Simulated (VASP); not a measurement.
# EuO: crystal structure

EuO (space group Fm3̄m, No. 225), with a = 5.016 Å. Cell and atoms were relaxed with r²SCAN with rVV10 dispersion in VASP.

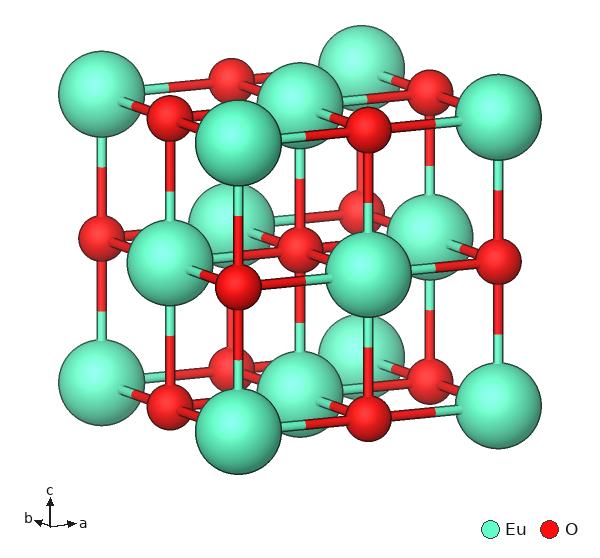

The picture shows more atoms than one cell owns: a corner is shared by eight cells, an edge by four and a face by two. That gives:

```
element        place  drawn  share of each  atoms
     Eu  at a corner      8            1/8      1
     Eu    on a face      6            1/2      3
      O   on an edge     12            1/4      3
      O       inside      1              1      1
```

So the cell holds 4 Eu and 4 O, which is four formula units of EuO.

Its volume is 126.20 Å³ and the atoms in it weigh 671.85 u, so the density is 671.85 × 1.6605 / 126.20 = 8.84 g/cm³.

Run time: 19 min on 4 MPI ranks of Intel Xeon Platinum 8259CL at 2.50GHz (Skylake/Cascade Lake), shared host (VASP, cell relaxation, r2SCAN+rVV10, spin-polarised, EuO, 2 atoms, k-mesh 12×12×12, cutoff 520 eV).
